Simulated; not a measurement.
## Single-point calculation, with input and output: La2MgGeO6

The run: single-point calculation of La2MgGeO6 (10 atoms in the cell). Method and program: DFT PBE, scalar-relativistic, plane waves, PAW, no spin polarisation.

The structure derives from a Materials Project entry. Figures and captions count atoms from 1; the log counts them from 0 in places.

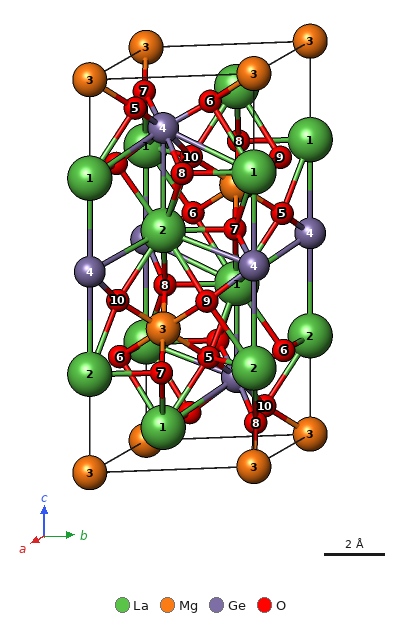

The structure (ball-and-stick view of the cell 3 times as large as that of the calculation, set on its symmetry axes, seen slightly off an axis; atoms are numbered from 1 in the order of the input).

## Input file
```yaml
crystal:
  lattice:
    - [2.7903401671, 1.6110036466, 4.4795652031]
    - [-2.7903401671, 1.6110036466, 4.4795652031]
    - [0.0, -3.2220072932, 4.4795652031]
  atoms:
    - { symbol: La, position: [0.749417, 0.749417, 0.749417] }
    - { symbol: La, position: [0.250583, 0.250583, 0.250583] }
    - { symbol: Mg, position: [0.0, 0.0, 0.0] }
    - { symbol: Ge, position: [0.5111617976, 0.5111617976, 0.5111617976] }
    - { symbol: O, position: [0.806612, 0.263517, 0.675099] }
    - { symbol: O, position: [0.675099, 0.806612, 0.263517] }
    - { symbol: O, position: [0.263517, 0.675099, 0.806612] }
    - { symbol: O, position: [0.736483, 0.324901, 0.193388] }
    - { symbol: O, position: [0.324901, 0.193388, 0.736483] }
    - { symbol: O, position: [0.193388, 0.736483, 0.324901] }
basis:
  ecutwfc: 420
  fft_grid_basis: typed
kpoints:
  mp_grid: { grid: [6, 6, 6] }
hamiltonian:
  xc: pbe
scf:
  occupations: { method: gaussian, width: 0.05 }
output:
  forces: true
  stress: true
  eigenvalues: true
  bader: true
  write_density: true
  volumetric_format: npy
```

Run on 2 threads of Arm Neoverse V1, 24 GiB of memory available, shared host.

Launch command:
```bash
dft run input.yaml --threads 2 --pin off --max-ram 4096MiB --backend cpu --events-out ev --progress --plain --runs-dir out
```

## Log
```
Engine: dft, aarch64-unknown-linux-gnu
Pseudopotentials: kind: paw
Pseudopotential: La, paw, valence charge 11, recommended cutoff 420 eV (normal), La.paw
Pseudopotential: Mg, paw, valence charge 10, recommended cutoff 420 eV (normal), Mg.paw
Pseudopotential: Ge, paw, valence charge 14, recommended cutoff 420 eV (normal), Ge.paw
Pseudopotential: O, paw, valence charge 6, recommended cutoff 420 eV (normal), O.paw
Functional definition: PBE
  parameter kappa = 0.804
  parameter beta = 0.06672455060314922
  exchange = pbe_x(kappa = kappa, mu = beta*pi^2/3)
  correlation = pbe_c(beta = beta)
Crystal: 10 atoms, lattice volume = 120.821 Å³
Basis set: ecut = 420 eV, 2379 PW (Γ), exchange–correlation on 80×80×80 points (8 copies of the dense FFT grid, shifted against one another)
Bands: 51, of which v1, the nominal top of the filled ones, is band 41 counted from 1 (40 counted from 0)
Symmetry: 3 space group operations
Space group: R3 (ITA 146), of the structure as read, at distance tolerance 4.9e-5 Å
k-points: 40 of 216 (time reversal used)
Non-local potential: La, projectors of the file, l = 0: 3, l = 1: 2, l = 2: 2, l = 3: 3
Non-local potential: Mg, projectors of the file, l = 0: 3, l = 1: 2, l = 2: 1
Non-local potential: Ge, projectors of the file, l = 0: 2, l = 1: 2, l = 2: 3, l = 3: 1
Non-local potential: O, projectors of the file, l = 0: 2, l = 1: 2, l = 2: 1
PAW form: soft (Blöchl's): semilocal exchange-correlation on the pseudo side does not see the compensation charge
PAW one-centre angular grid: La, 590 points (default); XC on 64 Gauss nodes
PAW one-centre angular grid: Mg, 110 points (default); XC on 64 Gauss nodes
PAW one-centre angular grid: Ge, 590 points (default); XC on 64 Gauss nodes
PAW one-centre angular grid: O, 110 points (default); XC on 64 Gauss nodes
Initial density: superposition of atomic densities (neutral atoms: chi_scale 0, normalization atom), corrected by the library's trained network
Initial wavefunctions: pseudopotential atomic-orbital guess
Functional: x = pbe(κ = 0.804, μ = 0.2195149727645171), c = pbe(β = 0.06672455060314922)
SCF iter   1: F=—  HF=-22136.643933 eV  |F-HF|=—  |Δ(HF+E_count)|=         —  Δρ=2.27e-3  dr2=2.21e-3  ethr=1.77e-3  ⟨swp⟩=4.0  Hψ=6776  notcnv=0
preconditioner: auto → Resta (q_TF=auto, 2.558 Å⁻¹)  ε∞=4.9  [insulator: Δε(μ)=4.047 eV  Ē_g=14.311 eV  σ=0.050 eV  W_gap=1.00  n_scr=26 (ndim 8)  ℏωp=28.3 eV  f_vac=0.000  D(μ)=0.00/eV (n_scr^D=0)  ε∞_Penn≈4.9]
SCF iter   2: F=—  HF=-22136.644998 eV  |F-HF|=—  |Δ(HF+E_count)|=   1.06e-3  Δρ=1.19e-3  dr2=4.52e-4  ethr=2.70e-6  ⟨swp⟩=2.4  Hψ=4071  notcnv=0  defer=12
SCF iter   3: F=—  HF=-22136.645929 eV  |F-HF|=—  |Δ(HF+E_count)|=   9.31e-4  Δρ=4.32e-4  dr2=1.27e-4  ethr=5.51e-7  ⟨swp⟩=2.0  Hψ=3171  notcnv=0  defer=12
SCF iter   4: F=—  HF=-22136.645993 eV  |F-HF|=—  |Δ(HF+E_count)|=   6.49e-5  Δρ=6.78e-5  dr2=3.92e-6  ethr=1.55e-7  ⟨swp⟩=2.0  Hψ=3183  notcnv=0  defer=12
SCF iter   5: F=—  HF=-22136.645967 eV  |F-HF|=—  |Δ(HF+E_count)|=   2.61e-5  Δρ=3.28e-5  dr2=1.27e-6  ethr=4.78e-9  ⟨swp⟩=2.0  Hψ=3483  notcnv=0  defer=12
SCF iter   6: F=—  HF=-22136.645967 eV  |F-HF|=—  |Δ(HF+E_count)|=   1.46e-7  Δρ=1.18e-5  dr2=1.51e-7  ethr=1.55e-9  ⟨swp⟩=2.0  Hψ=3084  notcnv=0  defer=12
SCF iter   7: F=-22136.645967 eV  HF=-22136.645967 eV  |F-HF|=5.46e-11  |Δ(HF+E_count)|=  2.29e-10  Δρ=3.37e-6  dr2=1.26e-8  ethr=1.22e-10  ⟨swp⟩=9.9  Hψ=8926  notcnv=0
SCF 1 converged in 7 iterations: F = -22136.645967 eV  dr2 = 1.26e-8
  greatest PAW one-centre occupation: 1.000 electrons in one spin orbital (limit 2), on the Mg atom at site 2 (counted from 0), in its partial waves of l = 0
```

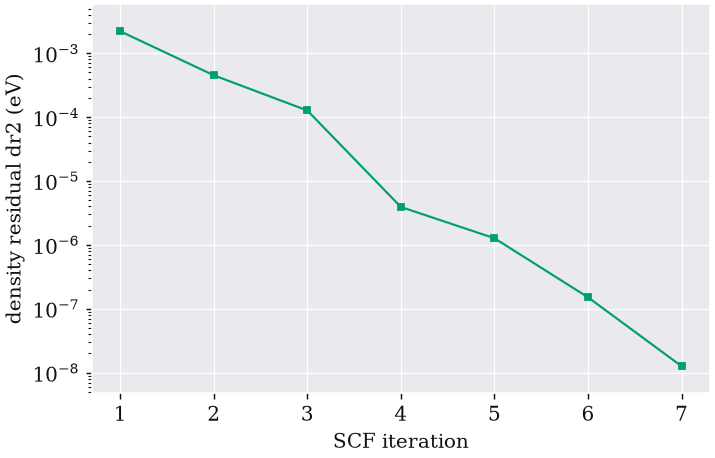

Convergence of the self-consistent field: density residual dr2 against the SCF iteration. The residual falls at every step.

```
SCF converged after 7 iterations
Free energy (F): -22136.645967 eV
Harris-Foulkes:  -22136.645967 eV  (|F-HF|=5.46e-11)
Internal energy: -22136.645967 eV  (E = F + TS)
E sigma→0 (E₀):  -22136.645967 eV
Fermi energy:    12.702997 eV
--- Per-component energies (eV) ---
  E_band       = -307.777194
  E_kinetic    = 1632.374368
  E_local      = -6122.632548  (includes V_loc(G=0)·N_el)
  E_nonlocal   = 1000.617946
  E_hartree    = 2423.280115
  E_xc         = -831.506318
  E_vxc        = -970.006409  (∫ρ·V_xc dr)
  E_paw        = -14101.480126  (= ΣΔE_a)
  E_vpaw       = -694.704152  (= ΣTr[D̂ρ^β])
  E_aug_tail   = 0.014983  (compensation charges beyond the density's cutoff)
  E_ewald      = -6137.314386
  E_smearing   = -0.000000  (= −TS)
  E_closure    = -0.000000  (closes the sum)
  Σ components = -22136.645967   (vs F -22136.645967, Δ=0.00e0)
--- Forces (eV/Å), atoms counted from 1 ---
  atom   1  La     0.00000000     0.00000000     0.31427668
  atom   2  La    -0.00000000     0.00000000     0.31412051
  atom   3  Mg     0.00000000    -0.00000000     0.48065134
  atom   4  Ge     0.00000000     0.00000000    -3.45256011
  atom   5  O      0.29622297    -0.18851074     0.39029525
  atom   6  O      0.01514361     0.35079199     0.39029525
  atom   7  O     -0.31136658    -0.16228124     0.39029525
  atom   8  O     -0.17018440    -0.01889598     0.39089146
  atom   9  O      0.06872780     0.15683200     0.39089146
  atom  10  O      0.10145659    -0.13793602     0.39089146
  max |Σ_I F_I| component: 4.85e-5 eV/Å
--- Stress (GPa, compression-positive) ---
        0.947247      -0.000000       0.000000
        0.000000       0.947247       0.000000
        0.000000       0.000000       0.262506
  P = ⅓ Tr σ = 0.7190 GPa (7.190 kbar)
--- Band table (eV; the first three rows and the last of 40) ---
  k-point 0: bands = ["-61.8700", "-28.6463", "-28.6275", "-28.6275", "-19.6094", "-19.4214", "-12.8179", "-12.8179", "-12.6239", "-12.6008", "-12.6008", "-7.4489", "-6.3190", "-6.3190", "-5.6709", "-5.4706", "-5.4706", "-3.6368", "-3.1565", "-3.0826", "-3.0826", "-2.8193", "-2.8193", "2.8454", "6.4374", "6.4374", "6.6576", "8.4787", "8.4787", "8.6006", "9.0043", "9.2734", "9.2734", "9.6522", "9.6522", "9.9009", "10.0315", "10.0315", "10.4562", "10.4562", "10.4821", "14.7261", "14.9755", "14.9755", "15.2034", "15.2034", "15.2043", "15.2636", "15.3448", "15.4904", "15.4904"]
  k-point 1: bands = ["-61.8700", "-28.6463", "-28.6275", "-28.6275", "-19.5982", "-19.4300", "-12.8181", "-12.8174", "-12.6238", "-12.6007", "-12.6004", "-7.5261", "-6.4597", "-6.2850", "-5.8223", "-5.4978", "-5.2935", "-3.5636", "-3.2508", "-3.0104", "-2.9394", "-2.7383", "-2.6904", "3.0135", "6.1484", "6.5156", "6.7073", "8.1455", "8.4128", "8.5420", "8.7738", "9.1723", "9.2493", "9.3960", "9.5916", "9.8426", "10.0104", "10.0517", "10.2624", "10.4552", "10.5228", "14.8941", "15.0175", "15.0364", "15.1762", "15.2063", "15.2127", "15.2876", "15.3496", "15.4471", "15.4782"]
  k-point 2: bands = ["-61.8700", "-28.6464", "-28.6275", "-28.6275", "-19.5711", "-19.4519", "-12.8185", "-12.8165", "-12.6236", "-12.6005", "-12.5997", "-7.6526", "-6.7126", "-6.2669", "-5.9071", "-5.5699", "-5.1441", "-3.4245", "-3.2523", "-2.8524", "-2.7697", "-2.5817", "-2.4928", "3.3822", "5.6233", "6.6862", "6.8450", "7.7075", "8.2194", "8.3744", "8.4827", "8.7568", "8.9205", "9.1147", "9.4196", "9.5523", "9.8850", "10.1127", "10.1267", "10.4123", "10.6366", "15.0733", "15.0975", "15.1259", "15.1624", "15.2064", "15.2454", "15.3039", "15.3479", "15.3923", "15.4446"]
  k-point 39: bands = ["-61.8700", "-28.6464", "-28.6275", "-28.6275", "-19.5532", "-19.4664", "-12.8183", "-12.8183", "-12.6219", "-12.6004", "-12.6004", "-7.5993", "-6.3991", "-6.3991", "-6.3224", "-5.5662", "-5.5662", "-2.8930", "-2.8930", "-2.8181", "-2.6421", "-2.6392", "-2.6392", "3.6172", "5.6823", "6.9998", "6.9998", "7.7183", "8.1200", "8.1200", "8.5198", "8.7861", "8.7861", "9.0797", "9.0797", "9.2207", "9.5000", "9.5000", "9.9461", "10.3016", "10.3016", "15.1378", "15.2193", "15.2193", "15.2270", "15.2735", "15.2735", "15.3280", "15.3839", "15.3839", "15.4241"]
--- Bader charges: 10 sites ---
  site symbol  charge [e]  shift [e]
     0     La      2.0690     0.0002
     1     La      2.0841     0.0002
     2     Mg      1.7320     0.0048
     3     Ge      2.3677     0.0189
     4      O     -1.3771     0.0049
     5      O     -1.3771     0.0049
     6      O     -1.3771     0.0049
     7      O     -1.3738     0.0029
     8      O     -1.3738     0.0029
     9      O     -1.3739     0.0029
  estimated error of the sums over rays = 6.1e-4 e
```

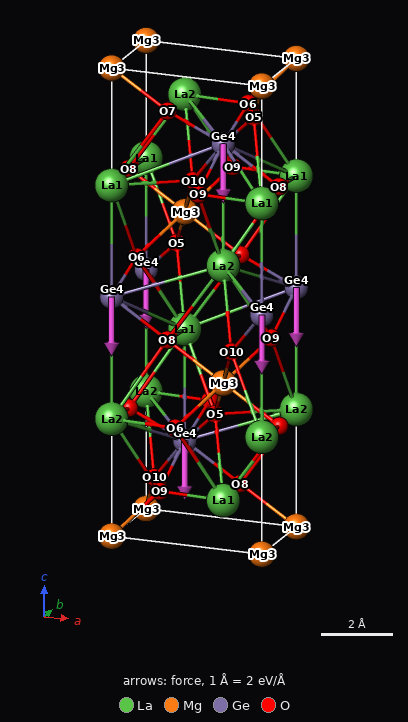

Forces on the atoms as pink arrows (ball-and-stick view of the cell 3 times as large as that of the calculation, set on its symmetry axes, seen slightly off an axis; atoms are numbered from 1 in the order of the input). The largest act on Ge4 (3.45 eV/Å). The geometry is not a stationary point of this energy.

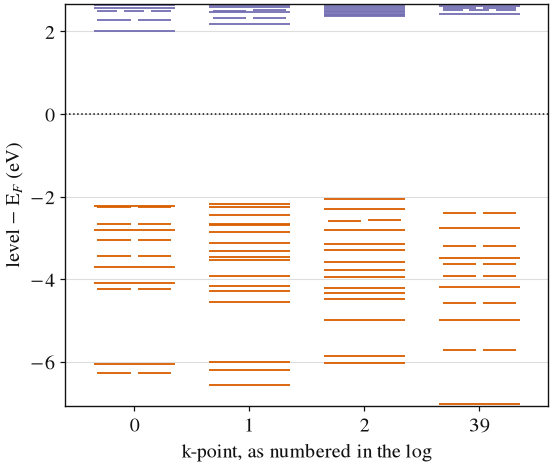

Kohn–Sham levels near the Fermi level (dotted) at the few k-points that the log prints; levels within 0.02 eV of each other stand side by side. Among these points the highest filled and lowest empty levels are 4.09 eV apart; the gap on the full mesh, 4.05 eV, has an edge at a point that isn't printed.

## Key numbers

| quantity | value |
| --- | --- |
| outcome | converged |
| space group (tolerance 0.01 Å) | R3 (146) |
| electrons treated | 82 |
| free energy | −22136.6460 eV |
| Fermi energy | 12.703 eV |
| gap on the k-point mesh | 4.05 eV |
| pressure | 0.72 GPa |
| largest force (length of the vector) | 3.453 eV/Å |
| wall time | 52 s (CPU time 1.7 min) |
| peak memory | 0.49 GiB |
